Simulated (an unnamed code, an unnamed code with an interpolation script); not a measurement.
# Ge3N4 (I-43d): quasiparticle bands by Wannier interpolation

G0W0 gives levels on a mesh alone; what do the bands of Ge3N4 (I-43d) look like between the points?

Method: LDA, Wannier functions and G0W0, plane waves, PAW, in the unnamed code.

## (1) The structure

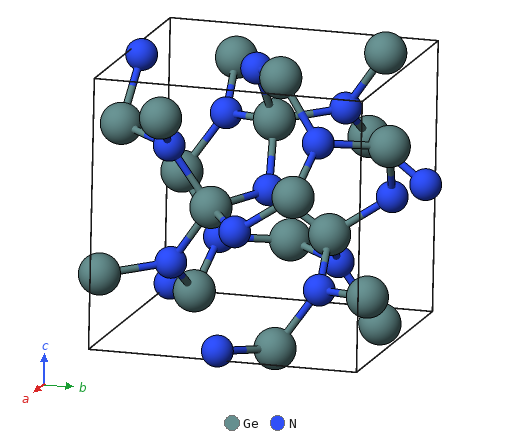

The cell as given, slightly off an axis (germanium teal, nitrogen blue). This picture shows the conventional cell, with its axes. Bonds to atoms that aren't drawn are left out. Some periodic images of atoms are drawn too.

Coordinates:

```xyz
14
Lattice="-3.4326 3.4326 3.4326 3.4326 -3.4326 3.4326 3.4326 3.4326 -3.4326" Properties=species:S:1:pos:R:3 pbc="T T T"
Ge    2.5744    3.4326   -1.7163
Ge   -1.7163    2.5744    3.4326
Ge    0.8582    3.4326    1.7163
Ge    1.7163    0.8582    3.4326
Ge    3.4326   -1.7163    2.5744
Ge    3.4326    1.7163    0.8581
N     1.9058    1.9058    1.9058
N     0.1895   -0.1895    3.2431
N     1.5268    4.9594   -1.5268
N     3.2431    0.1895   -0.1895
N    -1.5268    1.5268    4.9594
N     0.1895    0.1895    0.1895
N     4.9594   -1.5268    1.5268
N    -0.1895    3.2431    0.1895
```

The cell and positions come from the Crystallography Open Database and are kept as given unless a step says otherwise. This is not the form that Ge3N4 usually takes at ambient conditions. The default PAW set here is soft_2. Its files were made with PBE.

## (2) LDA bands

Levels along a band path, at the cheap level, show where the edges lie and whether the meshes to come will hold them.

This step: DFT, LDA, plane waves, PAW.

File input.yaml:

```yaml
crystal:
  lattice:
    - [-3.4326, 3.4326, 3.4326]
    - [3.4326, -3.4326, 3.4326]
    - [3.4326, 3.4326, -3.4326]
  atoms:
    - { symbol: Ge, position: [0.25, 0.125, 0.875] }
    - { symbol: Ge, position: [0.875, 0.25, 0.125] }
    - { symbol: Ge, position: [0.75, 0.375, 0.625] }
    - { symbol: Ge, position: [0.625, 0.75, 0.375] }
    - { symbol: Ge, position: [0.125, 0.875, 0.25] }
    - { symbol: Ge, position: [0.375, 0.625, 0.75] }
    - { symbol: "N", position: [0.5552, 0.5552, 0.5552] }
    - { symbol: "N", position: [0.4448, 0.5, 0.0] }
    - { symbol: "N", position: [0.5, 0.0, 0.9448] }
    - { symbol: "N", position: [0.0, 0.4448, 0.5] }
    - { symbol: "N", position: [0.9448, 0.5, 0.0] }
    - { symbol: "N", position: [0.0552, 0.0552, 0.0552] }
    - { symbol: "N", position: [0.0, 0.9448, 0.5] }
    - { symbol: "N", position: [0.5, 0.0, 0.4448] }
kpoints:
  mp_grid: { grid: [4, 4, 4] }
  band_path:
    path:
      - [[0.0, 0.0, 0.0], [0.5, -0.5, 0.5], [0.0, 0.0, 0.5], [0.0, 0.0, 0.0], [0.25, 0.25, 0.25], [0.5, -0.5, 0.5]]
      - [[0.25, 0.25, 0.25], [0.0, 0.0, 0.5]]
    npoints: 10
hamiltonian:
  xc: lda
scf:
  occupations: { method: fermi_dirac, width: 0.02 }
  n_extra_bands: 86
output:
  eigenvalues: true
  fatbands: true
```

Launch:

```
> dft run input.yaml --threads 16 --pin off --max-ram 64512MiB --backend cuda --events-out ev --progress --plain --runs-dir out --devices 1 --max-vram 78GiB
```

Numbers of over 12 decimals in the logs are rounded to 6 here.

Log:

```text
scf.n_extra_bands = 86 over 62 filled bands (N_el = 124.0): the run solves 148 bands
GPUs: using 1 of 1 available (devices: 1).
Engine: dft, aarch64-unknown-linux-gnu
Pseudopotentials: kind: paw
Pseudopotential: Ge, paw, valence charge 14, recommended cutoff 420 eV (normal), Ge.paw
Pseudopotential: N, paw, valence charge 5, recommended cutoff 420 eV (normal), N.paw
Functional definition: SPW92
  exchange = slater_x
  correlation = pw_c
device memory: the entry about to start is reckoned to put 15.0 GiB on a device that reports 171.2 GiB free (of which the cap on the GPU budget leaves the run 78.0 GiB)
GPU FFT provider: cuFFT
GPU libraries: cuBLAS 13.8.1, cuFFT 12.4.0, cuSOLVER 12.3.2
GPU matrix products: emulated (plane waves: as basis.precision tells), large ones in fixed point in workspaces of 1.00 GiB
Crystal: 14 atoms, lattice volume = 161.782 Å³
Basis set: ecut = 420 eV, 3103 PW (Γ)
Bands: 148, of which v1, the nominal top of the filled ones, is band 62 counted from 1 (61 counted from 0)
Symmetry: 24 space group operations
Space group: I-43d (ITA 220), of the structure as read, at distance tolerance 5.4e-5 Å
k-points: 8 of 64 (time reversal used)
Non-local potential: Ge, projectors of the file, l = 0: 2, l = 1: 2, l = 2: 3, l = 3: 1
Non-local potential: N, projectors of the file, l = 0: 2, l = 1: 2, l = 2: 1
PAW form: soft (Blöchl's): semilocal exchange-correlation on the pseudo side does not see the compensation charge
PAW frozen core: Ge, regenerated for the run's functional, and the local potential with it (the file was generated under x = pbe(κ = 0.804, μ = 0.219515), c = pbe(β = 0.066725))
PAW frozen core: N, regenerated for the run's functional, and the local potential with it (the file was generated under x = pbe(κ = 0.804, μ = 0.219515), c = pbe(β = 0.066725))
PAW one-centre angular grid: Ge, 590 points (default); XC on 64 Gauss nodes
PAW one-centre angular grid: N, 110 points (default); XC on 64 Gauss nodes
Initial density: superposition of atomic densities (neutral atoms: chi_scale 0, normalization atom), corrected by the library's trained network
Initial wavefunctions: pseudopotential atomic-orbital guess
GPU buffer pool allocated for 64000 grid points (all kernels)
GPU transforms: local potential and band sums: pruned to the plane-wave sphere, on 40×40×40
Functional: x = slater, c = lda
SCF iter   1: F=—  HF=-28286.926015 eV  |F-HF|=—  |Δ(HF+E_count)|=         —  Δρ=1.16e-2  dr2=2.25e-1  ethr=1.77e-3  ⟨swp⟩=5.9  Hψ=5572  notcnv=0  defer=283
preconditioner: auto → Resta (q_TF=auto, 2.610 Å⁻¹)  ε∞=1.9  [insulator: Δε(μ)=1.527 eV  Ē_g=33.560 eV  σ=0.020 eV  W_gap=1.00  n_scr=54 (ndim 8)  ℏωp=32.5 eV  f_vac=0.001  D(μ)=0.00/eV (n_scr^D=0)  ε∞_Penn≈1.9]
SCF iter   2: F=—  HF=-28286.869825 eV  |F-HF|=—  |Δ(HF+E_count)|=   5.62e-2  Δρ=5.56e-3  dr2=5.48e-2  ethr=1.82e-4  ⟨swp⟩=1.6  Hψ=1383  notcnv=0  defer=595
SCF iter   3: F=—  HF=-28286.853888 eV  |F-HF|=—  |Δ(HF+E_count)|=   1.59e-2  Δρ=4.90e-4  dr2=2.52e-4  ethr=4.42e-5  ⟨swp⟩=2.0  Hψ=818  notcnv=0  defer=641
SCF iter   4: F=—  HF=-28286.853583 eV  |F-HF|=—  |Δ(HF+E_count)|=   3.05e-4  Δρ=1.68e-4  dr2=2.35e-5  ethr=2.03e-7  ⟨swp⟩=2.0  Hψ=979  notcnv=0  defer=641
SCF iter   5: F=—  HF=-28286.853559 eV  |F-HF|=—  |Δ(HF+E_count)|=   2.39e-5  Δρ=2.91e-5  dr2=1.18e-6  ethr=1.90e-8  ⟨swp⟩=2.0  Hψ=1039  notcnv=0  defer=641
SCF iter   6: F=-28286.853558 eV  HF=-28286.853558 eV  |F-HF|=8.70e-9  |Δ(HF+E_count)|=   9.16e-7  Δρ=6.20e-6  dr2=4.77e-8  ethr=8.06e-11  ⟨swp⟩=9.8  Hψ=6580  notcnv=0
SCF 1 converged in 6 iterations: F = -28286.853558 eV  dr2 = 4.77e-8
[...]
device memory: the entry about to start is reckoned to put 14.0 GiB on a device that reports 171.2 GiB free (of which the cap on the GPU budget leaves the run 78.0 GiB)
NSCF: frozen V_eff on 62 k-points
SCF converged after 6 iterations
Free energy (F): -28286.853558 eV
Harris-Foulkes:  -28286.853558 eV  (|F-HF|=8.70e-9)
Internal energy: -28286.853558 eV  (E = F + TS)
E sigma→0 (E₀):  -28286.853558 eV
Fermi energy:    10.514338 eV
--- Per-component energies (eV) ---
  E_band       = -715.485577
  E_kinetic    = 1716.938426
  E_local      = -15130.724855  (includes V_loc(G=0)·N_el)
  E_nonlocal   = 2935.410751
  E_hartree    = 6433.524239
  E_xc         = -920.568849
  E_vxc        = -992.001743  (∫ρ·V_xc dr)
  E_paw        = -12622.587405  (= ΣΔE_a)
  E_vpaw       = -2112.168767  (= ΣTr[D̂ρ^β])
  E_aug_tail   = 0.001633  (compensation charges beyond the density's cutoff)
  E_ewald      = -10710.937807
  E_core_change = 12.090310  (= ΣΔE_core)
  E_smearing   = -0.000000  (= −TS)
  E_closure    = -0.000000  (closes the sum)
  Σ components = -28286.853558   (vs F -28286.853558, Δ=0.00e0)
--- Band table (eV; the first three rows and the last of 8) ---
  k-point 0: bands = [... 58 lower, 9.5987, 9.5987, 9.5987, 9.6419, 11.2864, 12.5677, 12.5677, 12.5677, ... 82 higher]
  k-point 1: bands = [... 58 lower, 8.7956, 9.2647, 9.6204, 9.6397, 12.4128, 12.7810, 12.9199, 13.3050, ... 82 higher]
  k-point 2: bands = [... 58 lower, 8.6503, 8.6503, 9.6707, 9.6707, 13.3200, 13.3200, 13.9843, 13.9843, ... 82 higher]
  k-point 7: bands = [... 58 lower, 8.1611, 8.1611, 8.5160, 8.5160, 14.6535, 14.6535, 14.6535, 14.6535, ... 82 higher]
```

Wall time 3.3 s (1 × NVIDIA GB200 (shared by 2 runs) with 16 threads of Arm Neoverse V2, shared host); peak memory 1.2 GiB.

In the SCF lines HF is the Harris–Foulkes energy and dr2 the Hartree energy of the density residual, in eV; the loop may stop once dr2 is under the threshold and the program's other checks hold. Hψ counts applications of the Hamiltonian.

Numbers from this step:

```
filled bands         : 62
gap                  : 1.614 eV
valence top at       : k = (0.000, 0.000, 0.450)
conduction bottom at : Γ
least direct gap     : 1.645 eV
```

The gap is indirect, with the least direct gap 0.03 eV higher.

The electronic bands at the labelled points (eV, zero at the top of the highest nominally filled band):

```csv
point,band 59,band 60,band 61,band 62,band 63,band 64,band 65,band 66
Γ,-0.07,-0.07,-0.07,-0.03,1.61,2.89,2.89,2.89
H,-1.51,-1.51,-1.16,-1.16,4.98,4.98,4.98,4.98
N,-1.02,-1.02,0.00,0.00,3.65,3.65,4.31,4.31
Γ,-0.07,-0.07,-0.07,-0.03,1.61,2.89,2.89,2.89
P,-0.44,-0.44,-0.44,-0.44,4.48,4.48,4.48,4.48
H,-1.51,-1.51,-1.16,-1.16,4.98,4.98,4.98,4.98
jump to P,-0.44,-0.44,-0.44,-0.44,4.48,4.48,4.48,4.48
N,-1.02,-1.02,0.00,0.00,3.65,3.65,4.31,4.31
```

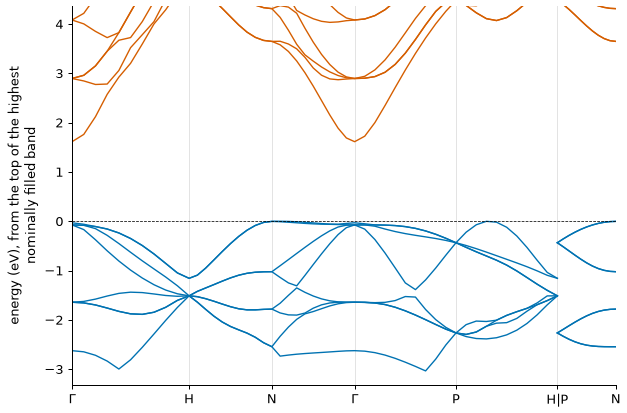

Electronic bands along the path; lines of filled and empty bands in two colours.

## (3) Wannier functions (Ge:4s Ge:4p N:2p) on 8×8×8

Localised functions give a small Hamiltonian that interpolates between mesh points at no cost.

This step: maximally localised Wannier functions, LDA, plane waves, PAW.

input.yaml, the sections that differ from step 2:

```yaml
kpoints:
  mp_grid: { grid: [4, 4, 4] }
scf:
  occupations: { method: fixed }
  n_extra_bands: 86
output:
  wannier:
    kmesh: [8, 8, 8]
    projections:
      - { species: Ge, l: s, shell: 4 }
      - { species: Ge, l: p, shell: 4 }
      - { species: "N", l: p, shell: 2 }
    minimise: true
    write_hr: true
    seedname: w
    conv_tol: 1.0e-06
    max_iter: 20000
    stability_check: false
    disentanglement:
      window: [-0.69, 21.92]
      frozen_window: [-0.69, 14.29]
      conv_tol: 1.0e-08
# crystal, hamiltonian: as in step 2
```

Log:

```text
[...]
GPUs: using 1 of 1 available (devices: 1).
[...]
Crystal: 14 atoms, lattice volume = 161.782 Å³
Basis set: ecut = 420 eV, 3103 PW (Γ)
Bands: 148, of which v1, the nominal top of the filled ones, is band 62 counted from 1 (61 counted from 0)
Symmetry: 24 space group operations
[...]
k-points: 8 of 64 (time reversal used)
[...]
SCF iter   1: F=—  HF=-28286.926103 eV  |F-HF|=—  |Δ(HF+E_count)|=         —  Δρ=1.15e-2  dr2=2.23e-1  ethr=1.77e-3  ⟨swp⟩=4.9  Hψ=4026  notcnv=0  defer=660
[...]
SCF iter   7: F=-28286.853558 eV  HF=-28286.853558 eV  |F-HF|=1.35e-9  |Δ(HF+E_count)|=   9.98e-8  Δρ=1.44e-6  dr2=1.42e-9  ethr=8.06e-11  ⟨swp⟩=10.6  Hψ=7526  notcnv=0
SCF 1 converged in 7 iterations: F = -28286.853558 eV  dr2 = 1.42e-9
[...]
NSCF: frozen V_eff on 8 k-points
the band table was solved once the SCF had ended and its energy, with any forces and stress, was formed, with the checks that follow a solve (3887 applications of the Hamiltonian). They found nothing against the state; the energy, forces and stress were not computed again (output.eigenvalues in the input reference)
[...]
the Wannier pass solved 32 of the 512 points of its mesh, and has the states at the others by symmetry: states obtained by the crystal's operations at points that were solved too leave a residual of 3.40e-13 eV (read by the count's bands and the next), within 3.70e-6 eV
SCF converged after 7 iterations
Free energy (F): -28286.853558 eV
[...]
Internal energy: -28286.853558 eV  (E = F + TS)
[...]
Wannier search: line search 4200 of at most 20000: gauge-dependent spread (as the search counts it) 5.6143751 Å², largest recent change 2.6e-6 Å² against conv_tol 1.0e-6 Å², 0 stops escaped
[...]
```

Wall time 2.3 min (1 × NVIDIA GB200 (shared by 2 runs) with 16 threads); peak memory 3.6 GiB.

Numbers from this step:

* gauge-invariant spread: 71.37 Å²
* diagonal spread: 0.05531 Å²
* off-diagonal spread: 5.555 Å²
* total spread: 76.98 Å²
* least projectability: 0.1736
* localisation steps: 6968
* disentanglement steps: 58
* r.m.s. interpolation error: 1.10e-4 eV
* r.m.s. error near the gap: 1.45e-4 eV

Near the gap the model misses directly solved bands by 0.1 meV r.m.s. and by 1 meV at most in the window tested. This tests the starting bands, not the corrections carried with them.

Wannier functions, by row, the first 40 of 48 rows:

| function | x (Å) | y (Å) | z (Å) | spread (Å²) | nearest atom | distance (Å) |
| --- | --- | --- | --- | --- | --- | --- |
| 1 | 2.028 | 3.317 | -1.031 | 2.149 | Ge1 | 0.884 |
| 2 | -1.031 | 2.028 | 3.317 | 2.149 | Ge2 | 0.884 |
| 3 | 0.312 | 4.118 | 1.6 | 2.149 | Ge3 | 0.884 |
| 4 | 1.031 | 1.405 | 3.317 | 2.149 | Ge4 | 0.884 |
| 5 | 2.747 | -1.832 | 3.121 | 2.149 | Ge5 | 0.884 |
| 6 | 3.549 | 2.402 | 1.405 | 2.149 | Ge6 | 0.884 |
| 7 | 2.028 | 3.549 | -2.402 | 2.149 | Ge1 | 0.884 |
| 8 | 3.121 | 4.118 | -1.6 | 2.149 | Ge1 | 0.884 |
| 9 | 3.121 | 2.747 | -1.832 | 2.149 | Ge1 | 0.884 |
| 10 | -1.832 | 3.121 | 2.747 | 2.149 | Ge2 | 0.884 |
| 11 | -2.402 | 2.028 | 3.549 | 2.149 | Ge2 | 0.884 |
| 12 | -1.6 | 3.121 | 4.118 | 2.149 | Ge2 | 0.884 |
| 13 | 1.405 | 3.317 | 1.031 | 2.149 | Ge3 | 0.884 |
| 14 | 1.405 | 3.549 | 2.402 | 2.149 | Ge3 | 0.884 |
| 15 | 0.312 | 2.747 | 1.832 | 2.149 | Ge3 | 0.884 |
| 16 | 1.832 | 0.312 | 2.747 | 2.149 | Ge4 | 0.884 |
| 17 | 2.402 | 1.405 | 3.549 | 2.149 | Ge4 | 0.884 |
| 18 | 1.6 | 0.312 | 4.118 | 2.149 | Ge4 | 0.884 |
| 19 | 3.317 | -1.031 | 2.028 | 2.149 | Ge5 | 0.884 |
| 20 | 4.118 | -1.6 | 3.121 | 2.149 | Ge5 | 0.884 |
| 21 | 3.549 | -2.402 | 2.028 | 2.149 | Ge5 | 0.884 |
| 22 | 4.118 | 1.6 | 0.312 | 2.149 | Ge6 | 0.884 |
| 23 | 2.747 | 1.832 | 0.312 | 2.149 | Ge6 | 0.884 |
| 24 | 3.317 | 1.031 | 1.405 | 2.149 | Ge6 | 0.884 |
| 25 | 1.928 | 1.888 | 1.887 | 1.058 | N7 | 0.034 |
| 26 | 1.887 | 1.928 | 1.888 | 1.058 | N7 | 0.034 |
| 27 | 1.888 | 1.887 | 1.928 | 1.058 | N7 | 0.034 |
| 28 | 0.172 | -0.211 | 3.262 | 1.058 | N8 | 0.034 |
| 29 | 0.171 | -0.172 | 3.221 | 1.058 | N8 | 0.034 |
| 30 | 0.211 | -0.171 | 3.261 | 1.058 | N8 | 0.034 |
| 31 | 1.505 | 4.977 | -1.546 | 1.058 | N9 | 0.034 |
| 32 | 1.546 | 4.937 | -1.544 | 1.058 | N9 | 0.034 |
| 33 | 1.544 | 4.978 | -1.505 | 1.058 | N9 | 0.034 |
| 34 | 3.261 | 0.211 | -0.171 | 1.058 | N10 | 0.034 |
| 35 | 3.262 | 0.172 | -0.211 | 1.058 | N10 | 0.034 |
| 36 | 3.221 | 0.171 | -0.172 | 1.058 | N10 | 0.034 |
| 37 | -1.505 | 1.544 | 4.978 | 1.058 | N11 | 0.034 |
| 38 | -1.546 | 1.505 | 4.977 | 1.058 | N11 | 0.034 |
| 39 | -1.544 | 1.546 | 4.937 | 1.058 | N11 | 0.034 |
| 40 | 0.172 | 0.211 | 0.171 | 1.058 | N12 | 0.034 |

Frozen up to 4.61 eV; above it the model need not follow the bands. Electronic bands along the path, in eV, zero at the valence-band top:

(Unchanged from step 2.)

The same for Kohn-Sham, solved directly:

(Unchanged from step 2.)

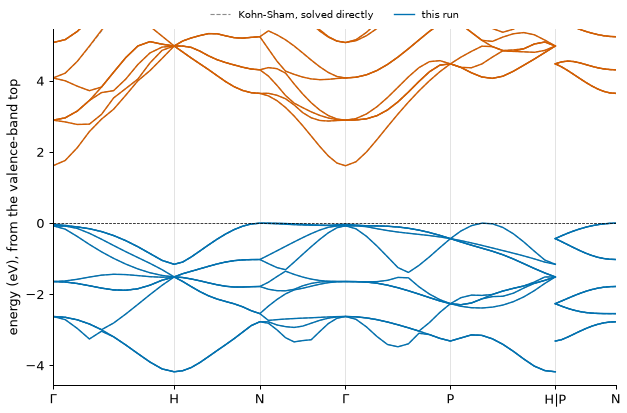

Electronic bands along the path; lines of filled and empty bands in two colours; dashed: Kohn-Sham, solved directly.

## (4) G0W0 at every point of the mesh: 4×4×4 mesh, 1198 empty bands, screening to 220 eV

Now the one-shot GW correction: screening in the RPA, then the self-energy of the levels asked for.

This step: G0W0 on LDA, plane waves, PAW.

input.yaml, the sections that differ from step 3:

```yaml
scf:
  occupations: { method: fixed }
gw:
  n_empty_bands: 1198
  ecut_chi: 220.0
  qp_bands: [v24, c6]
  screening: { model: contour_deformation }
# crystal, kpoints, hamiltonian: as in step 3
# output: removed
```

Log:

```text
GPUs: using 1 of 1 available (devices: 1).
[...]
Crystal: 14 atoms, lattice volume = 161.782 Å³
Basis set: ecut = 420 eV, 3103 PW (Γ)
Bands: 76, of which v1, the nominal top of the filled ones, is band 62 counted from 1 (61 counted from 0)
Symmetry: 24 space group operations
[...]
k-points: 8 of 64 (time reversal used)
[...]
SCF iter   1: F=—  HF=-28286.923408 eV  |F-HF|=—  |Δ(HF+E_count)|=         —  Δρ=1.16e-2  dr2=2.22e-1  ethr=1.77e-3  ⟨swp⟩=5.0  Hψ=2173  notcnv=0  defer=86
[...]
SCF iter   7: F=-28286.853558 eV  HF=-28286.853558 eV  |F-HF|=1.67e-10  |Δ(HF+E_count)|=   1.41e-7  Δρ=1.99e-6  dr2=5.49e-9  ethr=8.06e-11  ⟨swp⟩=9.1  Hψ=2127  notcnv=0
SCF 1 converged in 7 iterations: F = -28286.853558 eV  dr2 = 5.49e-9
[...]
G₀W₀ screening: q 1/8
[... further progress lines ...]
SCF converged after 7 iterations
Free energy (F): -28286.853558 eV
[...]
Internal energy: -28286.853558 eV  (E = F + TS)
E sigma→0 (E₀):  -28286.853558 eV
Fermi energy:    9.670628 eV
[...]
6    42      1.8755   -22.5261     4.3038   -17.3928  0.7349     1.0392     1.0460  root
     6    43      3.2664   -22.4006     3.8612   -17.7354  0.7402     2.4577     2.4624  root
     6    44      3.2664   -22.4006     3.8612   -17.7354  0.7402     2.4577     2.4624  root
     6    45      3.9120   -20.7725     3.7346   -16.2351  0.7415     3.0976     3.1092  root
     6    46      3.9120   -20.7725     3.7346   -16.2351  0.7415     3.0976     3.1092  root
     6    47      4.6239   -21.1770     3.5182   -16.8743  0.7466     3.8300     3.8394  root
     6    48      4.6239   -21.1770     3.5182   -16.8743  0.7466     3.8300     3.8394  root
     6    49      5.0689   -21.1620     3.3295   -17.0539  0.7500     4.2820     4.2904  root
     6    50      5.0689   -21.1620     3.3295   -17.0539  0.7500     4.2820     4.2904  root
     6    51      5.5858   -21.4103     3.1833   -17.4708  0.7555     4.8188     4.8296  root
     6    52      5.5858   -21.4103     3.1833   -17.4708  0.7555     4.8188     4.8296  root
     6    53      6.0891   -21.6152     3.1083   -17.7682  0.7533     5.3441     5.3504  root
     6    54      6.0891   -21.6152     3.1083   -17.7682  0.7533     5.3441     5.3504  root
     6    55      7.5398   -21.4061     3.4404   -17.2271  0.7455     6.7875     6.8011  root
[...]
7    64     14.6535    -8.2468    -4.8236   -13.7571  0.8056    15.3471    15.3401  root
     7    65     14.6535    -8.2468    -4.8236   -13.7571  0.8056    15.3471    15.3401  root
     7    66     14.6535    -8.2468    -4.8236   -13.7571  0.8056    15.3471    15.3401  root
     7    67     14.6535    -8.2468    -4.8236   -13.7571  0.8056    15.3471    15.3401  root
     7    68     14.6535    -8.2468    -4.8236   -13.7571  0.8056    15.3471    15.3401  root
```

Run time: 82 s. Hardware: 1 × NVIDIA GB200 (shared by 2 runs) with 16 threads; peak memory 3.4 GiB; 2.9 min of CPU time.

Numbers from this step:

| Quantity | Value |
| --- | --- |
| bands summed | 1260 |
| RPA ε∞ on this mesh (eigenvalues) | 5.824, 5.824, 5.824 |
| plane waves in the screening matrix | 1205 |
| q-points in the mesh | 64 |
| G0W0 gap on the mesh | 2.939 eV |
| k of the valence top | 0, 0, -0.5 |
| k of the conduction bottom | 0, 0, 0 |
| starting gap on the mesh | 1.616 eV |
| Z at the valence top | 0.7550 |
| Z at the conduction bottom | 0.7964 |
| least direct G0W0 gap on the computed points | 2.989 eV |

The gap on the mesh goes from 1.62 eV to 2.94 eV, a correction of +1.32 eV. Between the two edge states, bare exchange in place of the xc potential would open the gap by 8.74 eV, and correlation takes back 7.41 eV.

[end of part 1 of 2]

[Paths, hosts, dates, memory and timing lines, banners, echoed tables and standing remarks are left out of the program output.]

[Logs are printed without paths, hosts, clocks, repeated set-up lines and the standing remarks that a program may print on its own settings, such as how far it seeks lower states.]

[Runs of the session that timed out or met a known fault of the program may be left out.]

[Hosts, paths, dates, database ids (printed as entryN), source tags and the programs' standing remarks are cut or masked in the printed files.]
